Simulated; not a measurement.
# SrV: from a guess to a relaxed structure

Where does this trial cell of SrV go when cell and atoms are let free?

Program: an electronic-structure code. Level of theory: DFT PBE, scalar-relativistic, plane waves, PAW. These are calculated values, not measurements.

**1. The system as given**

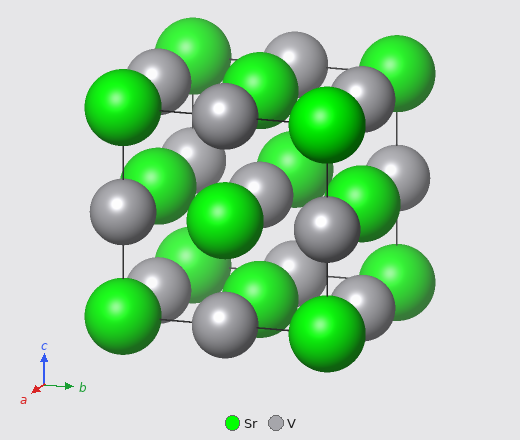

Start, viewed slightly off an axis; strontium green, vanadium grey. Atoms on the faces are drawn again on the opposite ones. The cell drawn here is the conventional one.

Structure file:

```cif
data_structure
_symmetry_space_group_name_H-M 'P 1'
_symmetry_Int_Tables_number 1
_cell_length_a 3.6998
_cell_length_b 3.6998
_cell_length_c 3.6998
_cell_angle_alpha 60.000
_cell_angle_beta 60.000
_cell_angle_gamma 60.000
_cell_volume 35.81
loop_
_atom_site_label
_atom_site_type_symbol
_atom_site_fract_x
_atom_site_fract_y
_atom_site_fract_z
_atom_site_occupancy
Sr1 Sr 0.00000 0.00000 0.00000 1
V1 V 0.50000 0.50000 0.50000 1
```

A structure generator made this guess: species swapped into a database cell of CeN (Fm-3m, No. 225), with Sr on the Ce sites and V on the N sites. Lengths come from tabulated atomic sizes and are only a guess.

**2. The guess as it stands, on a coarse mesh**

Contents of input.yaml:

```yaml
crystal:
  lattice:
    - [0.0, 2.61618093, 2.61618093]
    - [2.61618093, 0.0, 2.61618093]
    - [2.61618093, 2.61618093, 0.0]
  atoms:
    - { symbol: Sr, position: [0.0, 0.0, 0.0] }
    - { symbol: V, position: [0.5, 0.5, 0.5], spin: 2.0 }
basis:
  ecutwfc: 420
kpoints:
  mp_grid: { grid: [6, 6, 6] }
hamiltonian:
  xc: pbe
scf:
  occupations: { method: gaussian, width: 0.1 }
  lower_state_search: "off"
output:
  forces: true
  stress: true
  eigenvalues: true
  populations: true
magnetization:
  spin_polarized: true
```

Launch:

```
dft run input.yaml --threads 1 --pin off --max-ram 2048MiB --backend cpu --events-out ev --progress --plain --runs-dir out
```

Standard output, cut to the lines that bear on the results:

```text
Warning: RAYON_NUM_THREADS=1 ignored (pool sized by the plan → 1); use --threads N
[...]
Pseudopotentials: kind: paw
Pseudopotential: Sr, paw, valence charge 10, recommended cutoff 420 eV (normal), Sr.paw
Pseudopotential: V, paw, valence charge 13, recommended cutoff 420 eV (normal), V.paw
Functional definition: PBE
[...]
Crystal: 2 atoms, lattice volume = 35.812 Å³
Basis set: ecut = 420 eV, 725 PW (Γ), exchange–correlation on 50×50×50 points (8 copies of the dense FFT grid, shifted against one another)
Bands: 17, of which v1, the nominal top of the filled ones, is band 12 counted from 1 (11 counted from 0)
Symmetry: 48 space group operations
Space group: Fm-3m (ITA 225), of the structure as read, at distance tolerance 3.3e-5 Å
[...]
Fermi energy:    14.929642 eV
[...]
--- Forces (eV/Å), atoms counted from 1 ---
  atom   1  Sr    -0.00000000     0.00000000    -0.00000000
  atom   2  V      0.00000000    -0.00000000    -0.00000000
[...]
--- Stress (GPa, compression-positive) ---
       37.542030       0.000000       0.000000
       -0.000000      37.542030      -0.000000
        0.000000       0.000000      37.542030
  P = ⅓ Tr σ = 37.5420 GPa (375.420 kbar)
--- Band table (eV; the first three rows and the last of 32) ---
  k-point 0 ↑: bands = ["-49.4692", "-23.4489", "-23.4489", "-23.4489", "-19.6251", "-1.5085", "-1.5085", "-1.5085", "10.2367", "12.8128", "12.8128", "12.9513", "12.9513", "12.9513", "21.2701", "21.2701", "21.2701"]
[...]
--- Löwdin populations: 2 sites ---
  site symbol       q [e]    m [muB]
     0     Sr      8.7200    -0.0043
     1      V     13.4109     2.6492
  spilling = 0.037784 (of n_electrons = 23.000000)
```

It took 2.7 s on 1 thread of Arm Neoverse V1, shared host; peak memory 0.26 GiB.

Site by site:

```
atom  moment in the atom's sphere (μB)  Löwdin electrons
 Sr1                              0.15              8.72
  V2                              2.15             13.41
```

The Löwdin counts miss 0.87 of the 23 electrons, which the atomic orbitals do not span, so they are no charges.

The probe gives pressure 37.5 GPa, largest force 0.00 eV/Å, gap on this mesh none (metal). A cheap, loose relaxation comes first.

**3. Coarse relaxation**

input.yaml, as its differences from that of step 2:

```diff
@@ -24 +24,6 @@
   spin_polarized: true
+relax:
+  adjacent_minimum: "off"
+  f_tol: 0.04
+  max_steps: 70
+  cell: { stress_tol: 0.4 }
```

Launch:

```
dft run input.yaml --threads 1 --pin off --max-ram 2048MiB --backend cpu --events-out ev --progress --plain --runs-dir out
```

Standard output:

```text
Warning: RAYON_NUM_THREADS=1 ignored (pool sized by the plan → 1); use --threads N
Engine: dft, aarch64-unknown-linux-gnu
[... 4 set-up lines as earlier in the session ...]
  parameter kappa = 0.804
  parameter beta = 0.06672455060314922
  exchange = pbe_x(kappa = kappa, mu = beta*pi^2/3)
  correlation = pbe_c(beta = beta)
Crystal: 2 atoms, lattice volume = 35.812 Å³
Basis set: ecut = 420 eV, 725 PW (Γ), exchange–correlation on 50×50×50 points (8 copies of the dense FFT grid, shifted against one another)
Bands: 17, of which v1, the nominal top of the filled ones, is band 12 counted from 1 (11 counted from 0)
[... 2 set-up lines as earlier in the session ...]
Magnetic group: BNS 225.116 (UNI 1618), of the structure as read, at distance tolerance 3.3e-5 Å
k-points: 16 of 216
Non-local potential: Sr, projectors of the file, l = 0: 3, l = 1: 2, l = 2: 2
Non-local potential: V, projectors of the file, l = 0: 3, l = 1: 2, l = 2: 3, l = 3: 1
PAW form: soft (Blöchl's): semilocal exchange-correlation on the pseudo side does not see the compensation charge
PAW one-centre angular grid: Sr, 110 points (default); XC on 64 Gauss nodes
PAW one-centre angular grid: V, 590 points (default); XC on 64 Gauss nodes
Initial density: superposition of atomic densities (chi_scale 0.1, normalization cell)
Starting moments: Σ|m| = 2 μB on 1 of 2 sites
Initial wavefunctions: pseudopotential atomic-orbital guess
Functional: x = pbe(κ = 0.804, μ = 0.2195149727645171), c = pbe(β = 0.06672455060314922)
SCF iter   1: F=—  HF=-6451.162354 eV  |F-HF|=—  |Δ(HF+E_count)|=         —  Δρ=4.32e-2 (↑4.32e-2 ↓2.99e-2)  dr2=2.10e0  dr2_m=9.02e-2  M=2.506 μB ∫|m|=2.523 μB  β_m=1.00  ethr=3.10e-3  ⟨swp⟩=5.8  Hψ=3069  notcnv=0
preconditioner: auto → Kerker (q_TF=auto, 2.534 Å⁻¹)  [metal: Δε(μ)=0.054 eV  Ē_g=10.573 eV  σ=0.100 eV  W_gap=0.29  n_scr=14 (ndim 8)  ℏωp=22.4 eV  f_vac=0.000  D(μ)=3.31/eV (n_scr^D=50)]
spin=Collinear: Kerker preconditioning applied to the charge; magnetization (m = ρ↑ − ρ↓) channel mixes plain (no charge-response kernel on spin).
SCF iter   2: F=—  HF=-6451.113493 eV  |F-HF|=—  |Δ(HF+E_count)|=   4.89e-2  Δρ=1.09e-2 (↑1.09e-2 ↓1.01e-2)  dr2=1.54e-1  dr2_m=9.65e-3  M=2.588 μB ∫|m|=2.639 μB  β_m=1.00  ethr=3.10e-3  ⟨swp⟩=2.4  Hψ=1074  notcnv=0  defer=22
SCF iter   3: F=—  HF=-6451.124041 eV  |F-HF|=—  |Δ(HF+E_count)|=   1.05e-2  Δρ=7.41e-3 (↑7.41e-3 ↓5.81e-3)  dr2=6.70e-2  dr2_m=3.84e-3  M=2.700 μB ∫|m|=2.762 μB  β_m=1.00  ethr=6.69e-4  ⟨swp⟩=2.0  Hψ=680  notcnv=0  defer=22
SCF iter   4: F=—  HF=-6451.100488 eV  |F-HF|=—  |Δ(HF+E_count)|=   2.36e-2  Δρ=3.20e-3 (↑3.20e-3 ↓1.77e-3)  dr2=4.08e-3  dr2_m=7.67e-4  M=2.725 μB ∫|m|=2.788 μB  β_m=1.00  ethr=2.91e-4  ⟨swp⟩=2.1  Hψ=892  notcnv=0  defer=22
SCF iter   5: F=—  HF=-6451.108473 eV  |F-HF|=—  |Δ(HF+E_count)|=   7.98e-3  Δρ=1.67e-3 (↑1.67e-3 ↓1.27e-3)  dr2=7.75e-4  dr2_m=3.27e-4  M=2.751 μB ∫|m|=2.814 μB  β_m=1.00  ethr=1.77e-5  ⟨swp⟩=2.1  Hψ=825  notcnv=0  defer=22
SCF iter   6: F=—  HF=-6451.110720 eV  |F-HF|=—  |Δ(HF+E_count)|=   2.25e-3  Δρ=8.48e-4 (↑8.48e-4 ↓3.46e-4)  dr2=3.81e-4  dr2_m=5.77e-5  M=2.761 μB ∫|m|=2.824 μB  β_m=1.00  ethr=3.37e-6  ⟨swp⟩=2.2  Hψ=869  notcnv=0  defer=22
SCF iter   7: F=—  HF=-6451.112435 eV  |F-HF|=—  |Δ(HF+E_count)|=   1.72e-3  Δρ=3.34e-4 (↑2.34e-4 ↓3.34e-4)  dr2=2.89e-5  dr2_m=1.54e-5  M=2.759 μB ∫|m|=2.822 μB  β_m=0.30  ethr=1.66e-6  ⟨swp⟩=1.6  Hψ=608  notcnv=0  defer=22
Mixer restart at iter 7: flushing history
spin-set hold released at iteration 7 (site moments contracting): the magnetisation degrees of freedom join the quasi-Newton model from the next iteration; the mixer history was flushed
SCF iter   8: F=—  HF=-6451.113639 eV  |F-HF|=—  |Δ(HF+E_count)|=   1.20e-3  Δρ=3.35e-4 (↑3.22e-4 ↓3.35e-4)  dr2=1.92e-5  dr2_m=2.65e-5  M=2.757 μB ∫|m|=2.819 μB  β_m=0.65  ethr=1.25e-7  ⟨swp⟩=2.5  Hψ=945  notcnv=0  defer=22
SCF iter   9: F=—  HF=-6451.115035 eV  |F-HF|=—  |Δ(HF+E_count)|=   1.40e-3  Δρ=4.96e-4 (↑4.96e-4 ↓3.16e-4)  dr2=8.69e-6  dr2_m=5.13e-5  M=2.745 μB ∫|m|=2.808 μB  β_m=0.82  ethr=8.36e-8  ⟨swp⟩=2.2  Hψ=921  notcnv=0  defer=22
SCF iter  10: F=—  HF=-6451.115100 eV  |F-HF|=—  |Δ(HF+E_count)|=   6.47e-5  Δρ=2.17e-4 (↑1.36e-4 ↓2.17e-4)  dr2=6.14e-6  dr2_m=8.68e-6  M=2.736 μB ∫|m|=2.799 μB  β_m=0.91  ethr=3.78e-8  ⟨swp⟩=2.2  Hψ=916  notcnv=0  defer=22
SCF iter  11: F=—  HF=-6451.115126 eV  |F-HF|=—  |Δ(HF+E_count)|=   2.59e-5  Δρ=4.32e-4 (↑4.32e-4 ↓7.32e-5)  dr2=6.34e-5  dr2_m=1.82e-5  M=2.728 μB ∫|m|=2.790 μB  β_m=0.91  ethr=2.67e-8  ⟨swp⟩=2.1  Hψ=916  notcnv=0  defer=22
SCF iter  12: F=—  HF=-6451.115119 eV  |F-HF|=—  |Δ(HF+E_count)|=   6.38e-6  Δρ=3.97e-5 (↑3.97e-5 ↓2.46e-5)  dr2=6.67e-7  dr2_m=1.66e-7  M=2.725 μB ∫|m|=2.788 μB  β_m=0.96  ethr=2.67e-8  ⟨swp⟩=2.2  Hψ=919  notcnv=0  defer=22
SCF iter  13: F=—  HF=-6451.115120 eV  |F-HF|=—  |Δ(HF+E_count)|=   4.08e-7  Δρ=1.31e-5 (↑1.31e-5 ↓9.04e-6)  dr2=1.72e-7  dr2_m=6.20e-9  M=2.725 μB ∫|m|=2.788 μB  β_m=0.98  ethr=2.90e-9  ⟨swp⟩=2.8  Hψ=841  notcnv=0  defer=22
SCF iter  14: F=-6451.115120 eV  HF=-6451.115120 eV  |F-HF|=1.74e-8  |Δ(HF+E_count)|=   4.20e-9  Δρ=6.83e-6 (↑6.83e-6 ↓1.50e-6)  dr2=2.26e-8  dr2_m=2.93e-9  M=2.725 μB ∫|m|=2.787 μB  ethr=4.35e-10  ⟨swp⟩=6.1  Hψ=1913  notcnv=0
the search or the solves at the SCF's close seem to have found levels that the self-consistency loop had missed (the run counts 1). By its estimate they hold under 1e-12 electrons; where the run keeps them, the occupations were computed again with them
SCF 1 converged in 14 iterations: F = -6451.115120 eV  dr2 = 2.26e-8
relax step   1: F+E_penalty+E_count = -6451.11511976 eV  Δ(F+E_penalty+E_count) = +0.000e0 eV  max|allowed force component| = 3.093e-29 eV/Å  Δτ_max = 0.0000 Å  P = +37.542 GPa  Ω = 35.812 Å³  (14 SCF iters, dr2 threshold 1.00e-7 eV, accepted)
[... from here on, the SCF cycles and remarks between the steps are left out ...]
relax step   2: F+E_penalty+E_count = -6452.15193915 eV  Δ(F+E_penalty+E_count) = -1.037e0 eV  max|allowed force component| = 2.367e-29 eV/Å  Δτ_max = 0.0000 Å  P = +24.047 GPa  Ω = 41.309 Å³  energy of the carried Pulay correction = -9.557e-4 eV  (10 SCF iters, dr2 threshold 2.00e-7 eV, accepted)
relax step   3: F+E_penalty+E_count = -6452.84481345 eV  Δ(F+E_penalty+E_count) = -6.929e-1 eV  max|allowed force component| = 2.135e-29 eV/Å  Δτ_max = 0.0000 Å  P = +13.590 GPa  Ω = 47.342 Å³  energy of the carried Pulay correction = -1.860e-3 eV  (8 SCF iters, dr2 threshold 2.00e-7 eV, accepted)
relax step   4: F+E_penalty+E_count = -6453.24256091 eV  Δ(F+E_penalty+E_count) = -3.977e-1 eV  max|allowed force component| = 1.191e-28 eV/Å  Δτ_max = 0.0000 Å  P = +6.056 GPa  Ω = 53.935 Å³  energy of the carried Pulay correction = -2.713e-3 eV  (8 SCF iters, dr2 threshold 2.00e-7 eV, accepted)
relax step   5: F+E_penalty+E_count = -6453.35449380 eV  Δ(F+E_penalty+E_count) = -1.119e-1 eV  max|allowed force component| = 1.367e-29 eV/Å  Δτ_max = 0.0000 Å  P = -0.495 GPa  Ω = 60.709 Å³  energy of the carried Pulay correction = -3.472e-3 eV  (8 SCF iters, dr2 threshold 2.00e-7 eV, accepted)
relax step   6: F+E_penalty+E_count = -6453.35543389 eV  Δ(F+E_penalty+E_count) = -9.401e-4 eV  max|allowed force component| = 1.530e-28 eV/Å  Δτ_max = 0.0000 Å  P = +0.000 GPa  Ω = 60.139 Å³  energy of the carried Pulay correction = -3.412e-3 eV  (7 SCF iters, dr2 threshold 2.00e-7 eV, accepted)
relax step   7: F+E_penalty+E_count = -6453.53405183 eV  Δ(F+E_penalty+E_count) = -1.786e-1 eV  max|allowed force component| = 9.598e-29 eV/Å  Δτ_max = 0.0000 Å  P = +4.319 GPa  Ω = 60.139 Å³  stress off target by 4.32e0 GPa  SCF on the basis re-selected at this cell (its energy is not comparable with the rows above)  (9 SCF iters)
relax step   8: F+E_penalty+E_count = -6453.63975756 eV  Δ(F+E_penalty+E_count) = -1.057e-1 eV  max|allowed force component| = 3.004e-29 eV/Å  Δτ_max = 0.0000 Å  P = +2.455 GPa  Ω = 65.207 Å³  energy of the carried Pulay correction = -7.834e-4 eV  (8 SCF iters, dr2 threshold 2.00e-7 eV, accepted)
relax step   9: F+E_penalty+E_count = -6453.70075709 eV  Δ(F+E_penalty+E_count) = -6.100e-2 eV  max|allowed force component| = 1.395e-28 eV/Å  Δτ_max = 0.0000 Å  P = +0.250 GPa  Ω = 73.324 Å³  energy of the carried Pulay correction = -2.409e-3 eV  (9 SCF iters, dr2 threshold 2.00e-7 eV, accepted)
relax step  10: F+E_penalty+E_count = -6453.70427522 eV  Δ(F+E_penalty+E_count) = -3.518e-3 eV  max|allowed force component| = 1.616e-28 eV/Å  Δτ_max = 0.0000 Å  P = +0.342 GPa  Ω = 73.324 Å³  stress off target by 3.42e-1 GPa  SCF on the basis re-selected at this cell (its energy is not comparable with the rows above)  (7 SCF iters)
basis re-selected at this cell: Δ(F+E_penalty+E_count) = -3.518e-3 eV, ΔP = +0.092 GPa vs the last step (what re-selecting the basis moved, of the pressure what is left beyond the Pulay correction that the steps carried, after the strain that the cell walked since its last selection, with what the two solves' SCF thresholds leave and, on support functions, any second-order correction that the steps lacked; it is no measure of the basis error at this ecutwfc). The dense FFT grid was sized anew with the basis: this SCF ran on 32×32×32 points, the steps before it on 30×30×30, so part of this shift can come from that change (see relax.cell in the input reference). This SCF's stress stands 3.42e-1 GPa from its target on what of the cell is left free (relax.cell.stress_tol is 4.00e-1 GPa) and its largest allowed force component is 1.62e-28 eV/Å (relax.f_tol is 4.00e-2 eV/Å): within both. The SCF that opened basis_selection 3 on the relax_step rows held site moments apart from the step before it or from the last such SCF, and the relaxation stands in the state that it held: that need not be the state that the run set out in. Its row bears moments_apart
SCF converged after 7 iterations
Magnetization: 4.3864 μB (13.6932 up, 9.3068 down)
Absolute magnetization: 4.3865 μB (∫|ρ↑−ρ↓|, with the PAW one-centre terms)
Spin contamination: 0.0357 ħ² per cell (⟨S²⟩ above its minimum at these occupations)
Per-site moments (μB) at R_I (Å): [(0.19048417381800437, 1.3703409223076455), (3.432017857909875, 1.3703409223076455)]
Free energy (F): -6453.704275 eV
Harris-Foulkes:  -6453.704275 eV  (|F-HF|=6.18e-11)
Internal energy: -6453.678091 eV  (E = F + TS)
E sigma→0 (E₀):  -6453.691183 eV
Entropy (-TS):   -0.026184 eV (-13.092 meV/atom)
Fermi energy:    6.279331 eV
--- Per-component energies (eV) ---
  E_band       = -386.349346
  E_kinetic    = 576.373347
  E_local      = -2320.839584  (includes V_loc(G=0)·N_el)
  E_nonlocal   = 166.615573
  E_hartree    = 879.696968
  E_xc         = -298.795888
  E_vxc        = -320.768679  (∫ρ·V_xc dr)
  E_paw        = -3813.209040  (= ΣΔE_a)
  E_vpaw       = -247.124085  (= ΣTr[D̂ρ^β])
  E_aug_tail   = 0.000266  (compensation charges beyond the density's cutoff)
  E_ewald      = -1643.519733
  E_smearing   = -0.026184  (= −TS)
  E_closure    = 0.000000  (closes the sum)
  Σ components = -6453.704275   (vs F -6453.704275, Δ=0.00e0)
--- Forces (eV/Å), atoms counted from 1 ---
  atom   1  Sr    -0.00000000     0.00000000    -0.00000000
  atom   2  V      0.00000000    -0.00000000     0.00000000
  max |Σ_I F_I| component: 3.16e-28 eV/Å
--- Stress (GPa, compression-positive) ---
        0.342241       0.000000       0.000000
        0.000000       0.342241       0.000000
        0.000000       0.000000       0.342241
  P = ⅓ Tr σ = 0.3422 GPa (3.422 kbar)
--- Band table (eV; the first three rows and the last of 32) ---
  k-point 0 ↑: bands = ["-58.2278", "-32.1454", "-32.1454", "-32.1454", "-29.2865", "-11.2997", "-11.2997", "-11.2997", "1.8674", "5.3748", "5.3748", "5.5676", "5.5676", "5.5676", "9.9942", "9.9942", "9.9942"]
  k-point 1 ↑: bands = ["-58.2278", "-32.1460", "-32.1454", "-32.1454", "-29.2850", "-11.3239", "-11.3042", "-11.3042", "2.2220", "5.4751", "5.4751", "5.5134", "5.6898", "5.6898", "8.9044", "9.4704", "9.4704"]
  k-point 2 ↑: bands = ["-58.2278", "-32.1471", "-32.1455", "-32.1455", "-29.2822", "-11.3716", "-11.3131", "-11.3131", "3.2046", "5.3403", "5.7101", "5.7101", "5.9926", "5.9926", "7.2218", "8.3114", "8.3114"]
  k-point 15 ↓: bands = ["-55.2627", "-29.2281", "-29.2013", "-29.2009", "-29.1630", "-11.2572", "-11.2342", "-11.2266", "5.9802", "6.3603", "6.6736", "7.5154", "8.3657", "8.9337", "9.0685", "9.1335", "9.5359"]
--- Relaxed structure (8 steps of the walk, 8 accepted, 2 SCFs on fresh bases) ---
  F+E_penalty+E_count = -6453.70427522 eV   max|allowed force component| = 1.616e-28 eV/Å   (the final SCF, on the basis selected at the relaxed cell)
  cell:  # Å, volume = 73.3236 Å³
    - [5.706319081917972e-33, 3.322038599533687, 3.322038599533687]
    - [3.3220385995336876, 4.6621501251583285e-33, 3.322038599533687]
    - [3.3220385995336876, 3.322038599533687, 1.961304390768614e-33]
  atoms:
    - { symbol: Sr, position: [-2.837286561371586e-35, 2.8372865613680293e-35, 2.990653402494305e-35] }
    - { symbol: V, position: [0.49999999999999983, 0.49999999999999994, 0.4999999999999999] }
--- Löwdin populations: 2 sites ---
  site symbol       q [e]    m [muB]
     0     Sr      9.0410    -0.0110
     1      V     13.3052     4.0243
  spilling = 0.028427 (of n_electrons = 23.000000)
```

It took 21 s on 1 thread of Arm Neoverse V1, shared host; peak memory 0.32 GiB.

The steps of the relaxation:

```
step  energy from step 1 (eV/cell)  largest force component (eV/Å)  pressure (GPa)  volume (Å³)
   1                        0.0000                          0.0000           37.54        35.81
   2                       -1.0368                          0.0000           24.05        41.31
   3                       -1.7297                          0.0000           13.59        47.34
   4                       -2.1274                          0.0000            6.06        53.94
   5                       -2.2394                          0.0000           -0.49        60.71
   6                       -2.2403                          0.0000            0.00        60.14
   7                       -2.4189                          0.0000            4.32        60.14
   8                       -2.5246                          0.0000            2.45        65.21
   9                       -2.5856                          0.0000            0.25        73.32
  10                       -2.5892                          0.0000            0.34        73.32
```

Step 1 is the start. Steps 7, 10 each repeat the geometry before them on a plane-wave basis chosen anew, so the energy can jump there without any move.

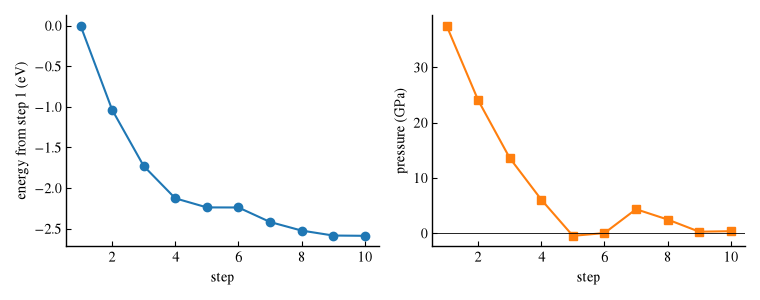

Energy and pressure along the relaxation.

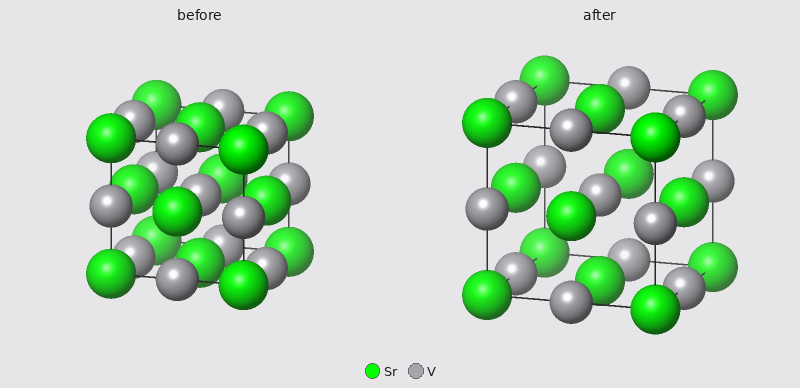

Before and after, at one scale.

Lengths and angles in the start's conventional setting:

|  | before | after | change |
| --- | --- | --- | --- |
| a (Å) | 5.232 | 6.644 | +27.0 % |
| b (Å) | 5.232 | 6.644 | +27.0 % |
| c (Å) | 5.232 | 6.644 | +27.0 % |
| volume (Å³/atom) | 17.91 | 36.66 | +104.7 % |
| shortest distance (Å) | 2.616 | 3.322 | +27.0 % |
| space group (0.01 Å) | Fm-3m | Fm-3m | same |

The run keeps the 48 symmetry operations of the start, so it could not have lowered the symmetry.

By site:

```
atom  moment in the atom's sphere (μB)  Löwdin electrons
 Sr1                              0.19              9.04
  V2                              3.43             13.31
```

The Löwdin counts miss 0.65 of the 23 electrons, which the atomic orbitals do not span, so they are no charges.

(Part 1 of 3 ends here.)
